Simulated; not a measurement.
# How fast a defect catches a hole: V_O(2) in Li₂Si₂O₅

An O vacancy (V_O(2)) in Li₂Si₂O₅ (Ccc2), in a supercell of 144 atoms. It takes up a hole and goes from charge 0 to +1, without light: the energy goes into the lattice (PBEsol curves).

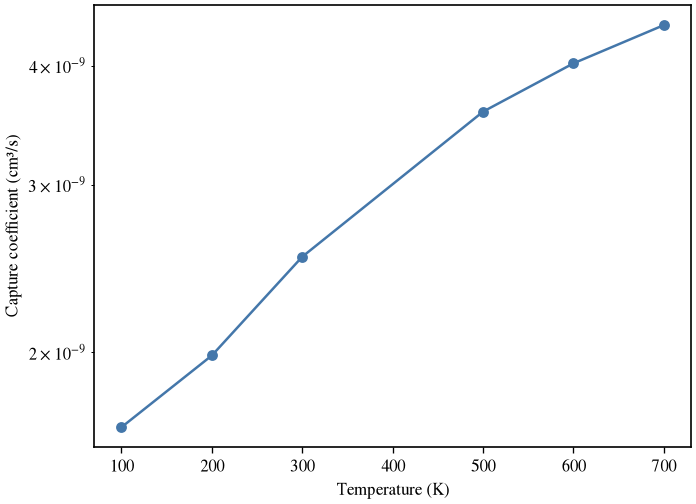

At 300 K the coefficient is 2.5 × 10⁻⁹ cm³/s. With 1 × 10¹⁷ such defects per cm³ a free hole would last about 4.0 × 10⁻⁹ s if nothing else caught it; capture with light isn't counted. From 100 to 700 K it changes by a factor of 2.6, upwards, as is usual for capture by vibrations. The rate allows for one effective coordinate of the defect and for a long-range polar vibration of the host, which can carry much of it. In PBEsol each capture sets 0.45 eV free, which goes into vibrations; as the gap is too small there, the true figure may well be larger. Such rates depend exponentially on the curves, so errors of a power of ten or more are common, and a semilocal functional misplaces the level.

Values given without a source come from calculations.

Measured cost of this study's runs, whether or not they are used above, all on 4 threads of Intel Xeon Platinum 8488C (Sapphire Rapids), shared host:

| run | level | formula | atoms | charge | k-mesh | cutoff | runs | wall time |
| --- | --- | --- | --- | --- | --- | --- | --- | --- |
| relaxation of atoms | PBEsol, spin-polarised | Li32Si32O79 | 143 | +1 | 1×1×1 | 420 eV | 1 | 3.8 min |
| relaxation of atoms | PBEsol | Li32Si32O79 | 143 | 0 | 1×1×1 | 420 eV | 1 | 93 s |
| relaxation of atoms | PBEsol | Li2Si2O5 | 36 | 0 | 2×1×2 | 420 eV | 1 | 5.1 s |
| SCF and fields at the nuclei, from a saved state | PBEsol, spin-polarised | Li32Si32O79 | 143 | +1 | 1×1×1 | 420 eV | 1 | 38 s |
| SCF, from a saved state | PBEsol | Li32Si32O79 | 143 | 0 | 1×1×1 | 420 eV | 11 | 8.6 to 21 s each |
| SCF | PBEsol | Li2Si2O5 | 36 | 0 | 2×1×2 | 420 eV | 1 | 4 s |
| SCF and bands | PBEsol | Li2Si2O5 | 18 | 0 | 5×5×6 | 420 eV | 2 | 27 to 47 s each |
| SCF, from a saved state | PBEsol, spin-polarised | Li32Si32O79 | 143 | +1 | 1×1×1 | 420 eV | 9 | 20 to 66 s each |
| SCF | PBEsol | Li32Si32O79 | 143 | 0 | 1×1×1 | 820 eV | 1 | 61 s |
| SCF, from a saved state | PBEsol | Li32Si32O79 | 143 | 0 | 1×1×1 | 820 eV | 4 | 48 to 50 s each |
| SCF and states at listed k-points, from a saved state | PBEsol | Li2Si2O5 | 18 | 0 | 5×5×6 | 420 eV | 1 | 5.7 s |
| capture-carriers (post-processing) | PBEsol | Li32Si32O79 | 143 | +1 | – | – | 1 | 0.46 s |

Each time is that of one step. Some steps read the files of earlier runs, which need not all be listed here.
